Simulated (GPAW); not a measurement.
# Local fields in the dielectric function of GeS (Pnma), part 2 of 2

Aim: the dielectric function of GeS (Pnma), with and without local fields.

GPAW 26.7.0; PBE and many-body steps on it, plane waves.

So far. Step 4 (ALDA response): The static value is 14.21. Step 5 (RPA response, local-field cutoff (2×6×6 mesh, 218 …): The static value is 14.70.

### Step 6. RPA response, fewer bands (2×6×6 mesh, 25 bands, screening to 50 eV, broadening 0.2 eV)

Level of this step: linear response, RPA, on PBE, plane waves, PAW (GPAW).

File run.py:

```python
import json
import numpy as np
from gpaw.mpi import world
from gpaw.response.df import DielectricFunction

df = DielectricFunction('full.gpw',
    ecut=50,
    nbands=25,
    eta=0.2,
    frequencies={'type': 'nonlinear', 'domega0': 0.05, 'omega2': 10.0},
    intraband=False,
    txt='df.txt')
res = {'optical': {}, 'eels': []}
for d in 'xyz':
    y0, y = df.get_dielectric_function(direction=d, xc='RPA', filename=None)
    res['optical'][d] = [y0.real, y0.imag, y.real, y.imag]
res['w'] = df.get_frequencies()
for q_c in []:
    res['eels'].append(df.get_eels_spectrum(q_c=q_c, xc='RPA', filename=None))

if world.rank == 0:
    with open('result.json', 'w') as f:
        json.dump(res, f, default=lambda x: x.tolist())
```

The run is started by

```console
mpirun -n 4 gpaw python run.py
```

Numbers of over 12 decimals in the logs are rounded to 6 here.

Output:

```text
Using integrator: PointIntegrator
NonLinearFrequencyDescriptor(from 0.000 to 19.707 eV, 218 points)
Nonperiodic BCs:  [False False False]
Using integrator: PointIntegrator
NonLinearFrequencyDescriptor(from 0.000 to 19.707 eV, 218 points)
Nonperiodic BCs:  [False False False]

Calculating chi0 body with:
    Ground state adapter containing:
    Number of spins: 1
    Number of kpoints: 72
    Number of irreducible kpoints: 40
    Number of completely occupied states: 20
    Number of partially occupied states: 20
    Occupied states memory: 7.119140625 M / cpu

[...]
Number of spins: 1
    Number of kpoints: 72
    Number of irreducible kpoints: 40
    Number of completely occupied states: 20
    Number of partially occupied states: 20
    Occupied states memory: 7.119140625 M / cpu

    Linear response parametrization:
    Number of frequency points: 218
    Planewave cutoff: 50.0
    Number of bands: 25
    Number of planewaves: 133
    Broadening (eta): 0.2
Integrating chi0 head and wings.

Symmetries of q_c:
    Direct symmetries (Uq -> q): 2
    Indirect symmetries (TUq -> q): 0
In total 2 allowed symmetries.

  [... matrices ...]
40 groups of equivalent kpoints. 44.444444% reduction.

Integral kind: spectral function wings
```

The job ended after 5.2 s (4 MPI ranks of Arm Neoverse V2, shared host; peak memory 1.4 GiB).

This step gave:

```yaml
eps_at_zero_frequency: 11.59
the_same_without_local_fields: 12.42
```

### Step 7. RPA response, scissors (2×6×6 mesh, 218 bands, screening to 50 eV, broadening 0.2 eV)

run.py: that of step 6 with these lines changed.

```diff
@@ -7,3 +7,3 @@
     ecut=50,
-    nbands=25,
+    nbands=218,
     eta=0.2,
@@ -11,2 +11,3 @@
     intraband=False,
+    eshift=1.5,
     txt='df.txt')
```

The run is started by

```console
mpirun -n 4 gpaw python run.py
```

Output:

```text
Using integrator: PointIntegrator
NonLinearFrequencyDescriptor(from 0.000 to 72.321 eV, 363 points)
Nonperiodic BCs:  [False False False]
Using integrator: PointIntegrator
NonLinearFrequencyDescriptor(from 0.000 to 72.321 eV, 363 points)
Nonperiodic BCs:  [False False False]

Calculating chi0 body with:
    Ground state adapter containing:
    Number of spins: 1
    Number of kpoints: 72
    Number of irreducible kpoints: 40
    Number of completely occupied states: 20
    Number of partially occupied states: 20
    Occupied states memory: 7.119140625 M / cpu

[...]
Number of spins: 1
    Number of kpoints: 72
    Number of irreducible kpoints: 40
    Number of completely occupied states: 20
    Number of partially occupied states: 20
    Occupied states memory: 7.119140625 M / cpu

    Linear response parametrization:
    Number of frequency points: 363
    Planewave cutoff: 50.0
    Number of bands: 218
    Number of planewaves: 133
    Broadening (eta): 0.2
Integrating chi0 head and wings.

Symmetries of q_c:
    Direct symmetries (Uq -> q): 2
    Indirect symmetries (TUq -> q): 0
In total 2 allowed symmetries.

  [... matrices ...]
40 groups of equivalent kpoints. 44.444444% reduction.

Integral kind: spectral function wings
```

Wall time 36 s (4 MPI ranks); peak memory 2.2 GiB; 2.4 min of CPU time.

Numbers from this step:

* ε at zero frequency: 9.823
* the same without local fields: 10.85

The static value is 9.82.

The ε₂ has structure finer than the step of the table below, so its rows give means over 2.5 eV, whole bins alone (the curve runs from 0 to 39.8 eV). Peaks (eV: height): xx, no local fields 3.40: 22.0, 5.60: 17.1; xx, local fields 3.80: 20.8; yy, no local fields 5.60: 18.9; yy, local fields 5.40: 17.3; zz, no local fields 5.40: 19.7.

RPA, broadening 0.2 eV. The ε₂ by photon energy; means over each step:

```
photon energy (eV)  xx, no local fields  xx, local fields  yy, no local fields  yy, local fields  zz, no local fields  zz, local fields
               2.5                 6.76              6.30                 1.91              1.64                 2.74              2.34
               5.0                 15.1              13.3                 16.2              14.4                 15.0              13.0
               7.5                 8.50              6.71                 8.99              8.32                 8.04              7.03
              10.0                 3.54              3.12                 3.13              2.88                 3.21              2.76
              12.5                 1.98              2.25                 1.68              1.60                 2.23              2.07
              15.0                0.816              1.25                0.772             0.860                0.890              1.25
              17.5                0.475             0.625                0.449             0.500                0.456             0.617
              20.0                0.269             0.405                0.261             0.385                0.266             0.419
              22.5                0.154             0.317                0.141             0.283                0.143             0.294
              25.0               0.0930             0.205               0.0854             0.192               0.0890             0.205
              27.5               0.0596             0.131               0.0550             0.119               0.0592             0.134
              30.0               0.0408            0.0985               0.0403            0.0946               0.0435             0.103
              32.5               0.0306            0.0687               0.0315            0.0738               0.0299            0.0721
              35.0               0.0243            0.0503               0.0228            0.0526               0.0226            0.0488
              37.5               0.0189            0.0350               0.0177            0.0349               0.0177            0.0321
```

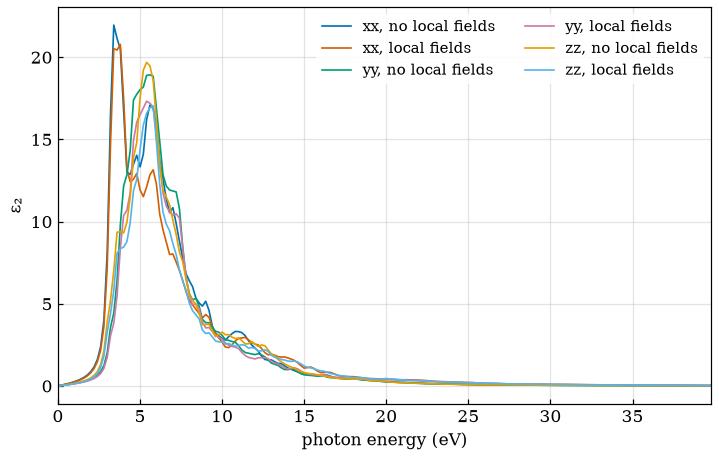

ε₂, plotted against photon energy.

### Step 8. RPA response, no empty band (2×6×6 mesh, 20 bands, screening to 30 eV, broadening 0.2 eV)

run.py: that of step 7 with these lines changed.

```diff
@@ -6,4 +6,4 @@
 df = DielectricFunction('full.gpw',
-    ecut=50,
-    nbands=218,
+    ecut=30,
+    nbands=20,
     eta=0.2,
@@ -11,3 +11,2 @@
     intraband=False,
-    eshift=1.5,
     txt='df.txt')
```

The run is started by

```console
mpirun -n 4 gpaw python run.py
```

Output:

```text
Using integrator: PointIntegrator
NonLinearFrequencyDescriptor(from 0.000 to 14.734 eV, 184 points)
Nonperiodic BCs:  [False False False]
Using integrator: PointIntegrator
NonLinearFrequencyDescriptor(from 0.000 to 14.734 eV, 184 points)
Nonperiodic BCs:  [False False False]

Calculating chi0 body with:
    Ground state adapter containing:
    Number of spins: 1
    Number of kpoints: 72
    Number of irreducible kpoints: 40
    Number of completely occupied states: 20
    Number of partially occupied states: 20
    Occupied states memory: 7.119140625 M / cpu

[...]
Ground state adapter containing:
    Number of spins: 1
    Number of kpoints: 72
    Number of irreducible kpoints: 40
    Number of completely occupied states: 20
    Number of partially occupied states: 20
    Occupied states memory: 7.119140625 M / cpu

    Linear response parametrization:
    Number of frequency points: 184
    Planewave cutoff: 30.0
    Number of bands: 20
    Number of planewaves: 57
    Broadening (eta): 0.2
Integrating chi0 head and wings.

Symmetries of q_c:
    Direct symmetries (Uq -> q): 2
    Indirect symmetries (TUq -> q): 0
In total 2 allowed symmetries.

  [... matrices ...]
40 groups of equivalent kpoints. 44.444444% reduction.

Integral kind: spectral function wings
```

It took 3.6 s on 4 MPI ranks; peak memory 0.91 GiB.

This step gave:

* ε at zero frequency: 1
* the same without local fields: 1

The run ended normally, though the input holds a fault or crude settings.

The fault put into this input: no empty band.

### Step 9. The runs together

Times are wall times on 4 MPI ranks of Arm Neoverse V2, shared host, good to a factor of about two.

```
                                                                                            run   ε(0)  without local fields   time
                                                                                   RPA response  13.57                 15.19   83 s
                                                                                  ALDA response  14.21                 15.19   65 s
RPA response, local-field cutoff (2×6×6 mesh, 218 bands, screening to 15 eV, broadening 0.2 eV)  14.70                 15.19   48 s
        RPA response, fewer bands (2×6×6 mesh, 25 bands, screening to 50 eV, broadening 0.2 eV)  11.59                 12.42  5.2 s
          RPA response, scissors (2×6×6 mesh, 218 bands, screening to 50 eV, broadening 0.2 eV)   9.82                 10.85   36 s
```

### Step 10. What came out

| Quantity | Value |
| --- | --- |
| RPA response | ε(0) 13.57 |
| ALDA response | ε(0) 14.21 |
| RPA response, local-field cutoff (2×6×6 mesh, 218 bands, screening to 15 eV, broadening 0.2 eV) | ε(0) 14.70 |
| RPA response, fewer bands (2×6×6 mesh, 25 bands, screening to 50 eV, broadening 0.2 eV) | ε(0) 11.59 |
| RPA response, scissors (2×6×6 mesh, 218 bands, screening to 50 eV, broadening 0.2 eV) | ε(0) 9.82 |

What this shows: In the optical limit the electronic ε(0) is 13.57, against 15.19 without local fields. ALDA response: ε(0) = 14.21. RPA response, local-field cutoff (2×6×6 mesh, 218 bands, screening to 15 eV, broadening 0.2 eV): ε(0) = 14.70. RPA response, fewer bands (2×6×6 mesh, 25 bands, screening to 50 eV, broadening 0.2 eV): ε(0) = 11.59. RPA response, scissors (2×6×6 mesh, 218 bands, screening to 50 eV, broadening 0.2 eV): ε(0) = 9.82. ε(0) converges slowly with a Γ-centred mesh, and this one is not shown settled. Unless a shift is named, the levels are those of the density functional, and only a kernel with a long-range part can bind an exciton.

[Paths, hosts, dates, memory and timing lines, banners, echoed tables and standing remarks are left out of the program output.]

[Logs are printed without paths, hosts, clocks, repeated set-up lines and the standing remarks that a program may print on its own settings, such as how far it seeks lower states.]

[Runs of the session that timed out or met a known fault of the program may be left out.]

[Hosts, paths, dates, database ids (printed as entryN), source tags and the programs' standing remarks are cut or masked in the printed files.]
